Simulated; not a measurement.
**Run report: SiH$_{2}$F (charge +1), single-point calculation**

System: SiH$_{2}$F, charge +1.
Method: RKS wB97M-V/def2-TZVPP.

The geometry comes from this level: PBE0-D4/def2-TZVP.

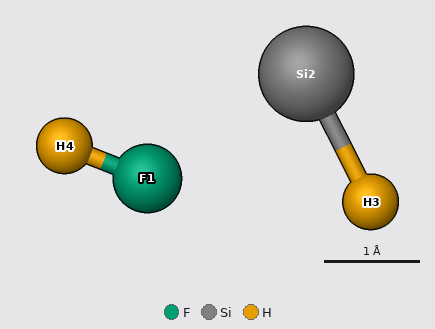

*The structure as given in the input (ball-and-stick view, seen on its broad side; atoms are numbered from 1 in the order of the input).*

### Key numbers

| quantity | value |
| --- | --- |
| outcome | converged |
| total energy | −10617.4561 eV |
| SCF solution under orbital rotations | stable |
| hardware | 2 threads of Arm Neoverse V2, 23 GiB of memory available, shared host |
| wall time | 1.9 s (CPU time 3.6 s) |
| peak memory | 0.16 GiB |

### Input file
```yaml
crystal:
  periodic: [false, false, false]
  atoms:
    - {symbol: F, position_ang: [1.330552, 0.555108, -0.508269]}
    - {symbol: Si, position_ang: [-0.338650, -0.302546, 0.195462]}
    - {symbol: H, position_ang: [-1.004989, 0.933009, -0.362724]}
    - {symbol: H, position_ang: [2.197121, 0.192013, -0.443748]}
basis:
  gaussian: {orbitals: def2-TZVPP}
total_charge: 1
hamiltonian: {xc: {name: wB97M-V}}
```

Launch command:
```bash
dft run in.yaml --threads 2 --pin off --events-out ev --progress --plain --max-ram 4352MiB
```

### The program's output
```
Functional definition: wB97M-V
  name "wB97M-V"
  cite "Mardirossian & Head-Gordon, J. Chem. Phys. 144, 214110 (2016) doi:10.1063/1.4952647"
  cite "Becke, J. Chem. Phys. 107, 8554 (1997) doi:10.1063/1.475007"
  cite "Vydrov & Van Voorhis, J. Chem. Phys. 133, 244103 (2010) doi:10.1063/1.3521275"
  # Of w^i u^j: cxij and so on, Table III.
  parameter omega = 0.3/bohr
  parameter cx = 0.15
  parameter cx01 = 1.007
  parameter cx10 = 0.259
  parameter css00 = 0.443
  parameter css04 = -1.437
  parameter css10 = -4.535
  parameter css20 = -3.390
  parameter css43 = 4.278
  parameter cos00 = 1.000
  parameter cos10 = 1.358
  parameter cos20 = 2.924
  parameter cos21 = -8.812
  parameter cos60 = -1.390
  parameter cos61 = 9.142
  parameter b = 6.0
  parameter c = 0.01
  gx(w, u) = 1 - cx + cx01*u + cx10*w
  gss(w, u) = css00 + css04*u^4 + css10*w + css20*w^2 + css43*w^4*u^3
  gos(w, u) = cos00 + cos10*w + (cos20 + cos21*u)*w^2 + (cos60 + cos61*u)*w^6
  exchange = spin_sum(e_x_unif_sr(omega)*gx(b97_w, b97_u_x)) + cx*exact_x_sr(omega) + exact_x_lr(omega)
  correlation = spin_sum(e_c_pw_mod_same_spin*gss(b97_w, b97_u_same))
      + integral(e_c_pw_mod_opposite_spin*gos(b97_w_opposite, b97_u_opposite)) + vv10(b, c)
565 factors; their error is unknown
121 factors; integrals over basis functions are off by at most 3.7e-5 eV
mean field evaluation 1: about -10609.4597 eV, gradient 7.6e1 eV
mean field evaluation 2: about -10605.2137 eV, gradient 9.5e1 eV
mean field evaluation 4: about -10617.4417 eV, gradient 7.4e-1 eV
mean field evaluation 8: about -10617.4560 eV, gradient 2.2e-2 eV
mean field -10617.45605406 eV, -390.1843132165 hartree, gradient 5.8e-5 eV, S^2 0.000000; 0 other end points of the search recorded, 0 dependent functions left out
reference -10617.45608979 eV, -390.1843145295 hartree; 12, 12 occupied and 89, 89 virtual orbitals, 565 factors
Total energy: -10617.45608979 eV, -390.1843145295 hartree
```
